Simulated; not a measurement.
# I_C in SiC (P6_3mc): charge-transition levels and formation energies, part 2 of 2

Charge states of I_C in SiC (P6_3mc), set against the band edges. Model: a cell of 108 host atoms with 1 C taken out and 1 I put in.

Place-levels on r2SCAN runs: charge-transition levels and formation energies with image-charge correction and potential alignment at the atomic sites; PAW set soft_1.

So far: Starting point; What was run first.

### 3. Placing the levels, r2SCAN

A charged cell interacts with its images and the background, and its potential has another zero than the host's. place-levels removes the first by a point-charge model, screened by the static dielectric constant since the ions have relaxed around the charge, and the second by comparing potentials at atoms far from the defect.

The host is a run of the defect-free crystal in the same cutoffs, grids and k-points, so that basis and sampling errors cancel in part in the differences. The host is run in a cell of 12 atoms on a matching mesh. Its band edges are searched through the zone by a band path, so the gap is smaller than, or equal to, that on the mesh. Chemical potentials are energies per atom of C (diamond) and I (solid I2 (Cmce)), run with the same functional and cutoff. Carbon is taken as diamond, which semilocal functionals can put about 0.1 eV an atom over graphite.

levels.point.yaml reads:

```yaml
host:
  run: host.point.run
states: [qm1.point.run, q0_M1.point.run, qp1.point.run, qp2_M1.point.run, qm1_M2.point.run, qp1_M2.point.run]
geometry_from:
  qm1.point.run: qm1.relax.run
  q0_M1.point.run: q0_M1.relax.run
  qp1.point.run: qp1.relax.run
  qp2_M1.point.run: qp2_M1.relax.run
  qm1_M2.point.run: qm1_M2.relax.run
  qp1_M2.point.run: qp1_M2.relax.run
  host.point.run: host.relax.run
chemical_potentials:
  C:
    energy: -251.553391
    dataset: "<sha256 of the dataset>"
  I:
    energy: -7528.116164
    dataset: "<sha256 of the dataset>"
epsilon: [7.09, 7.09, 7.35]
static_epsilon: [10.43, 10.43, 10.95]
vertical:
  - { from: qm1.point.run, to: qm1.point_neutral.run }
  - { from: qp1.point.run, to: qp1.point_neutral.run }
  - { from: qp2_M1.point.run, to: qp2_M1.point_neutral.run }
  - { from: qm1_M2.point.run, to: qm1_M2.point_neutral.run }
  - { from: qp1_M2.point.run, to: qp1_M2.point_neutral.run }
```

Command:

```
$ dft place-levels levels.point.yaml -- --threads 4 --pin off --max-ram 15073MiB
```

Output:

```text
[... repeated set-up lines and file paths are left out, and long positions are rounded to six places ...]
(+2/+1) 1.573 eV above the valence edge, 0.796 eV under the conduction edge
(+1/0) 2.088 eV above the valence edge, 0.280 eV under the conduction edge
(0/-1) 2.559 eV above the valence edge (+2.573 eV without the band-filling correction), in the conduction band
formation energy of charge +2: +7.649 eV with the Fermi level at the valence edge
formation energy of charge +1: +9.222 eV with the Fermi level at the valence edge
formation energy of charge 0: +11.310 eV with the Fermi level at the valence edge
formation energy of charge -1: +13.870 eV with the Fermi level at the valence edge
vertical -1 to 0: no energy, since no alignment is typed
  the change from vertical[0].from (qm1.point.run) to vertical[0].to (qm1.point_neutral.run): by its spins about the atoms it stands at 0.580 0.419 0.728, with an rms radius of about 3.5 Å (1.7 1.7 2.5 Å across the planes of the cell's vectors); [...]
vertical +1 to 0: no energy, since no alignment is typed
  the change from vertical[1].from (qp1.point.run) to vertical[1].to (qp1.point_neutral.run): by its potential at epsilon [7.09, 7.09, 7.35] it stands at 0.972 0.298 0.464, with an rms radius of about 5.8 Å (3.7 2.2 3.8 Å across the planes of the cell's [...]
vertical +2 to 0: no energy, since no alignment is typed
  the change from vertical[2].from (qp2_M1.point.run) to vertical[2].to (qp2_M1.point_neutral.run): by its potential at epsilon [7.09, 7.09, 7.35] it stands at 0.666 0.315 0.545, with an rms radius of about 5.0 Å (2.9 2.4 3.3 Å across the planes of the cell's [...]
vertical -1 to 0: no energy, since no alignment is typed
  the change from vertical[3].from (qm1_M2.point.run) to vertical[3].to (qm1_M2.point_neutral.run): by its potential at epsilon [7.09, 7.09, 7.35] it stands at 0.700 0.855 0.332, with an rms radius of about 5.7 Å (2.3 3.0 4.3 Å across the planes of the cell's [...]
vertical +1 to 0: no energy, since no alignment is typed
  the change from vertical[4].from (qp1_M2.point.run) to vertical[4].to (qp1_M2.point_neutral.run): by its potential at epsilon [7.09, 7.09, 7.35] it stands at 0.656 0.377 0.603, with an rms radius of about 4.2 Å (2.3 2.5 2.5 Å across the planes of the cell's [...]
  edges by r2scan, gap 2.368 eV; the host is sampled to repeats of 18.47 Å
  the defect's cells are sampled to repeats of 18.47 Å, like sampling
  charge +2: -55419.7147 eV with its correction of +1.313 eV, at epsilon [10.43, 10.43, 10.95], aligned at sites: +0.3235 eV, mean over 69 atomic sites at or beyond 4.62 Å from the host's site at [0.5553, 0.4447, 0.5416] by the defect at [0.5556, 0.4444, [...]
  charge +1: -55408.7079 eV with its correction of +0.525 eV, at epsilon [10.43, 10.43, 10.95], aligned at sites: +0.3583 eV, mean over 69 atomic sites at or beyond 4.62 Å from the host's site at [0.5553, 0.4447, 0.5416] by the defect at [0.5556, 0.4444, [...]
  charge 0: +0.000 eV for its dipole among its images, -0.003 omitted
  charge -1: -55385.1776 eV with its correction of -0.252 eV, at epsilon [10.43, 10.43, 10.95], aligned at sites: +0.4188 eV, mean over 69 atomic sites at or beyond 4.62 Å from the host's site at [0.5553, 0.4447, 0.5416] by the defect at [0.5556, 0.4444, [...]
  charge +1: states[5] (qp1_M2.point.run) stands 0.135 eV higher, with a moment of 2.00 μB against 0.00
  charge -1: states[4] (qm1_M2.point.run) stands 0.118 eV higher, with a moment of 2.00 μB against 0.00
  states[4] (qm1_M2.point.run): levels filled in part (TS 0.001 eV): its energy is of no whole electron's
  of states[3] (qp2_M1.point.run): it parts from the run at its places by a charge that spreads by about 2.9 Å along one vector (1.4 Å or more is wide), by its potential at epsilon [7.09, 7.09, 7.35], taken for that of held ions (one typed too small widens [...]
  of states[2] (qp1.point.run): it parts from the run at its places by a charge that spreads by about 3.7 Å along one vector (1.4 Å or more is wide), by its potential at epsilon [7.09, 7.09, 7.35], taken for that of held ions (one typed too small widens it), [...]
  of states[1] (q0_M1.point.run): its sublattices stand up to 0.0500 Å off the host's, which by the two runs' forces adds about +0.03 eV to its energy against the host's, and moves the band edges: relax the crystal first, and build the cells on it; [...]
  of states[0] (qm1.point.run): it parts from the run at its places by a charge that spreads by about 1.7 Å along one vector (1.4 Å or more is wide), by the spins about the atoms, where the cell does not tell a trapped carrier from a band state. [...]
  of states[5] (qp1_M2.point.run): it parts from the run at its places by a charge that spreads by about 2.5 Å along one vector (1.4 Å or more is wide), by its potential at epsilon [7.09, 7.09, 7.35], taken for that of held ions (one typed too small widens [...]
  of states[4] (qm1_M2.point.run): it parts from the run at its places by a charge that spreads by about 3 Å along one vector (1.4 Å or more is wide), by its potential at epsilon [7.09, 7.09, 7.35], taken for that of held ions (one typed too small widens it), [...]
  of vertical[0].from (qm1.point.run): its sublattices stand up to 0.0389 Å off the host's, which by the two runs' forces adds about +0.02 eV to its energy against the host's, and moves the band edges: relax the crystal first, and build the cells on it; [...]
  of vertical[0].to (qm1.point_neutral.run): stability_check_not_made
  of vertical[1].from (qp1.point.run): its sublattices stand up to 0.0460 Å off the host's, which by the two runs' forces adds about +0.03 eV to its energy against the host's, and moves the band edges: relax the crystal first, and build the cells on it; [...]
  vertical[1].to (qp1.point_neutral.run): levels filled in part (TS 0.003 eV): its energy is of no whole electron's
  of vertical[1].to (qp1.point_neutral.run): its moments are held at its close (magnetization.spin_locking), by a field of 0.050 eV a Bohr magneton, and its energy and levels are of the state that this holds: a run that lets them go can end lower; [...]
  of vertical[2].from (qp2_M1.point.run): its sublattices stand up to 0.0504 Å off the host's, which by the two runs' forces adds about +0.01 eV to its energy against the host's, and moves the band edges: relax the crystal first, and build the cells on it; [...]
  vertical[2].to (qp2_M1.point_neutral.run): levels filled in part (TS 0.003 eV): its energy is of no whole electron's
  of vertical[2].to (qp2_M1.point_neutral.run): its moments are held at its close (magnetization.spin_locking), by a field of 0.024 eV a Bohr magneton, and its energy and levels are of the state that this holds: a run that lets them go can end lower; [...]
  vertical[3].from (qm1_M2.point.run): levels filled in part (TS 0.001 eV): its energy is of no whole electron's
  of vertical[3].from (qm1_M2.point.run): its sublattices stand up to 0.0547 Å off the host's, which by the two runs' forces adds about +0.06 eV to its energy against the host's, and moves the band edges: relax the crystal first, and build the cells on it; [...]
  of vertical[3].to (qm1_M2.point_neutral.run): stability_check_not_made
  of vertical[4].from (qp1_M2.point.run): its sublattices stand up to 0.0511 Å off the host's, which by the two runs' forces adds about +0.02 eV to its energy against the host's, and moves the band edges: relax the crystal first, and build the cells on it; [...]
  of vertical[4].to (qp1_M2.point_neutral.run): stability_check_not_made
```

Elapsed: 0.73 s, on 4 threads of Intel Xeon 6975P-C (Granite Rapids), shared host.

Levels between the charges placed, in eV above the valence top:

```
        gap (eV)  (+2/+1)  (+1/0)  (0/−1)
r2SCAN      2.37     1.57    2.09    2.56
```

Corrections by state:

```csv
charge,moment (μB),image terms and alignment (eV),band filling (eV),ε used,"over the lowest of its charge, as the program ranks them, band filling apart (eV)"
+2,1.0,1.313,-,"principal values (10.43, 10.43, 10.95)",0.000
+1,0.0,0.525,-,"principal values (10.43, 10.43, 10.95)",0.000
0,1.0,0.000,-,-,0.000
−1,0.0,-0.252,-0.014,"principal values (10.43, 10.43, 10.95)",0.000
+1,2.0,0.520,-,"principal values (10.43, 10.43, 10.95)",0.135
−1,2.0,-0.273,-,"principal values (10.43, 10.43, 10.95)",0.118
```

The charged structures listed were also run neutral, and place-levels reads from each pair, by the potential or the spins, how wide the charge is by which they differ; that can be the carrier of either run.

```csv
charge,rms radius (Å),spread where it is widest against the cell (Å),wide from (Å),reading
+2,5.0,2.88,1.39,wide
+1,5.8,3.74,1.39,wide
−1,3.5,1.74,1.39,wide
```

The neutral runs of these pairs need not share the spin of the lowest neutral state, and very wide values only mean spread over the cell.

From the program's caveats on the states, each cut to its opening words:

- charge +2 (1 μB): it parts from the run at its places by a charge that spreads by about 2.9 Å along one vector (1.4 Å or more is wide), by its potential at epsilon [7.09, 7.09, [...]
- charge +2 (1 μB): the far atoms show a dipole or second moment of the defect's charge, for which the correction takes or leaves out 0.074 eV: further moments aren't read, and [...]
- charge +2 (1 μB): its sublattices stand up to 0.0504 Å off the host's, which by the two runs' forces adds about +0.01 eV to its energy against the host's, and moves the band [...]
- charge +2 (1 μB), 0 (1 μB), +1 (2 μB), −1 (2 μB): flagged: stability check not made
- charge +1: it parts from the run at its places by a charge that spreads by about 3.7 Å along one vector (1.4 Å or more is wide), by its potential at epsilon [7.09, 7.09, [...]
- charge +1: the host's ions (past the first shell or, of a walk that freed a part, those that it held) aren't shown at rest: they stand up to 0.093 Å off their sites, 3.62 [...]
- charge +1: its sublattices stand up to 0.0460 Å off the host's, which by the two runs' forces adds about +0.03 eV to its energy against the host's, and moves the band [...]
- charge 0 (1 μB): its sublattices stand up to 0.0500 Å off the host's, which by the two runs' forces adds about +0.03 eV to its energy against the host's, and moves the band [...]
- charge −1: it parts from the run at its places by a charge that spreads by about 1.7 Å along one vector (1.4 Å or more is wide), by the spins about the atoms, where the [...]
- charge −1: a band-filling correction moves a carrier to the host's band edge, which changes its energy by -0.014 eV
- charge −1: its alignment with the host at atomic sites is doubtful: the mean over the far sites moves by -0.0690 eV from their farther parts to their nearer, more than [...]
- charge −1: the host's ions (past the first shell or, of a walk that freed a part, those that it held) aren't shown at rest: they stand up to 0.132 Å off their sites, 3.37 [...]
- charge −1: its sublattices stand up to 0.0389 Å off the host's, which by the two runs' forces adds about +0.02 eV to its energy against the host's, and moves the band [...]
- charge +1 (2 μB): it parts from the run at its places by a charge that spreads by about 2.5 Å along one vector (1.4 Å or more is wide), by its potential at epsilon [7.09, 7.09, [...]

The host's formation energy from the elements is -0.356 eV per atom; it sets how far the chemical potentials can move.

Limit set by the element alone; other compounds of these elements are not counted. Chemical potentials from the elements' reference states: C 0.00 eV, Si -0.71 eV, I 0.00 eV. Formation energy by charge state (C-rich; gap 2.37 eV):

```csv
charge,at valence top (eV),at conduction bottom (eV),correction included (eV)
+2,7.65,12.39,1.31
+1,9.22,11.59,0.52
0,11.31,11.31,0.00
−1,13.87,11.50,-0.27
```

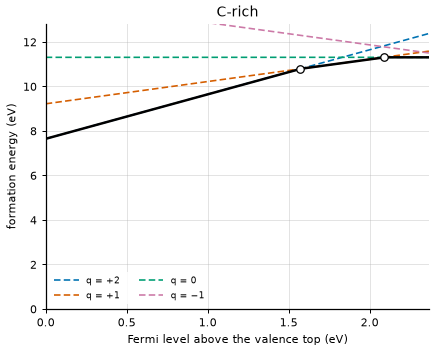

Formation energy against Fermi level; the thick line follows the lowest charge state and circles mark the transition levels.

Limit set by the element alone; other compounds of these elements are not counted. Chemical potentials from the elements' reference states: Si 0.00 eV, C -0.71 eV, I 0.00 eV. Formation energy by charge state (Si-rich; gap 2.37 eV):

```
charge  at valence top (eV)  at conduction bottom (eV)  correction included (eV)
    +2                 6.94                      11.67                      1.31
    +1                 8.51                      10.88                      0.52
     0                10.60                      10.60                      0.00
    −1                13.16                      10.79                     -0.27
```

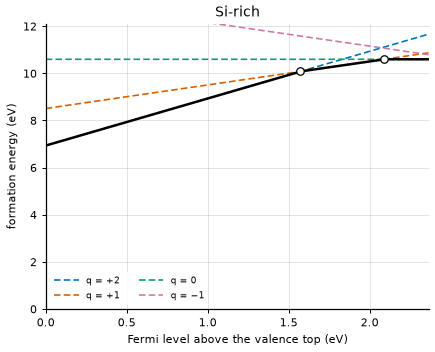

Formation energy against Fermi level; the thick line follows the lowest charge state and circles mark the transition levels.

### 4. Effect of the sampling

The relaxations' own energies give the levels at their sampling, for comparison.

levels.relax_mesh.yaml reads:

```yaml
host:
  run: host.relax.run
states: [qm1.relax.run, q0_M1.relax.run, qp1.relax.run, qp2_M1.relax.run, qm1_M2.relax.run, qp1_M2.relax.run]
chemical_potentials:
  C:
    energy: -251.553391
    dataset: "<sha256 of the dataset>"
  I:
    energy: -7528.116164
    dataset: "<sha256 of the dataset>"
```

Command:

```
$ dft place-levels levels.relax_mesh.yaml -- --threads 4 --pin off --max-ram 15073MiB
```

Output:

```text
(+2/+1) 1.563 eV above the valence edge, 0.816 eV under the conduction edge
(+1/0) 2.210 eV above the valence edge, 0.168 eV under the conduction edge
(0/-1) 2.563 eV above the valence edge, in the conduction band
formation energy of charge +2: +7.487 eV with the Fermi level at the valence edge
formation energy of charge +1: +9.050 eV with the Fermi level at the valence edge
formation energy of charge 0: +11.260 eV with the Fermi level at the valence edge
formation energy of charge -1: +13.822 eV with the Fermi level at the valence edge
  edges by r2scan, gap 2.378 eV; the host is sampled to repeats of 16.00 Å
[... the lines on each state left out ...]
```

Elapsed: 0.19 s, on 4 threads.

Levels between neighbouring charges, in eV above the valence top:

|  | gap (eV) | (+2/+1) | (+1/0) | (0/−1) |
| --- | --- | --- | --- | --- |
| one point at (¼, ¼, ¼) | 2.38 | 1.56 | 2.21 | 2.56 |
| a 2×2×2 shifted mesh | 2.37 | 1.57 | 2.09 | 2.56 |

Going from one point at (¼, ¼, ¼) to a 2×2×2 shifted mesh moves the levels that carry no band-filling term by up to 0.12 eV and formation energies against the elements by up to 0.17 eV; band-filling terms, which differ between samplings, are in these energies.

### 5. Summary of results

| Property | Result |
| --- | --- |
| gap of the host | 2.37 eV (r2SCAN) |
| level (plus 2/plus 1) | 1.57 eV above the valence top |
| level (plus 1/0) | 2.09 eV above the valence top |
| level (0/minus 1) | 2.56 eV above the valence top, past the conduction bottom (2.57 eV above the valence top without the band-filling term) |
| lowest of the charges placed, just above the valence top (0.02 eV) | +2 |
| lowest of the charges placed, just below the conduction bottom (0.02 eV) | 0 |
| lowest formation energy at mid-gap of the charges run, C-rich | 10.02 eV |
| lowest formation energy at mid-gap of the charges run, Si-rich | 9.30 eV |

Of the charges placed (−1, 0, +1 and +2), the lowest changes at 1.57 eV (+2/+1) and 2.09 eV (+1/0) above the valence top, in a gap of 2.37 eV. (+1/0) lies nearer to a band edge than the share of the finite-size correction in it (0.52 eV), and that correction holds for a localised charge alone. Charges above +2 were not placed, so these runs say nothing of levels that involve them. States placed: +2 at 1 μB; +1 at 0 μB and 2 μB; 0 at 1 μB; −1 at 0 μB and 2 μB. Other spin states or structures, where not listed, weren't placed. The program finds carriers beyond a band edge of the host and adds a band-filling term at charge −1 (-0.01 eV); steps to such a charge show no bound level, and a defect level inside a band would be read the same way. I is taken at its element; compounds, which aren't counted here, bound the chemical potentials and would shift these formation energies. Going from one point at (¼, ¼, ¼) to a 2×2×2 shifted mesh moves the levels that carry no band-filling term by up to 0.12 eV and formation energies against the elements by up to 0.17 eV; band-filling terms, which differ between samplings, are in these energies. The program doubts the alignment of potentials for at least one state, a sign that the cell is small. Keep in mind: r2SCAN makes the gap too small and tends to spread out bound carriers; spin–orbit coupling, which can matter with heavy atoms, is left out; force components of up to 0.57 eV/Å remain in a run at the final settings.

Calculation against experiment:

```
                             quantity  measured           r2SCAN
band gap (least gap of the host) (eV)      3.03  2.37 (-0.66 eV)
```

Measured values from arxiv:1806.04908 (2018).

Verdict: The band gap is off by -0.66 eV: a clear miss. Local and semilocal functionals usually give gaps below the measured ones. Zero-point and thermal motion shift the measured gap.

[Logs are printed without paths, hosts, clocks, repeated set-up lines and the standing remarks that a program may print on its own settings, such as how far it seeks lower states.]

[Hosts, paths, dates, database ids (printed as entryN), source tags and the programs' standing remarks are cut or masked in the printed files.]

[Where a table of states has a column of steps, it counts the stored structures, which are thinned; the runs took as many ionic steps or more.]

[A defect's name tells the site on which it was built; relaxed atoms can leave that site.]

[For some hosts the program warned that the k-mesh of the response run may be too coarse for force constants and the static dielectric constant; such warnings are not shown here.]
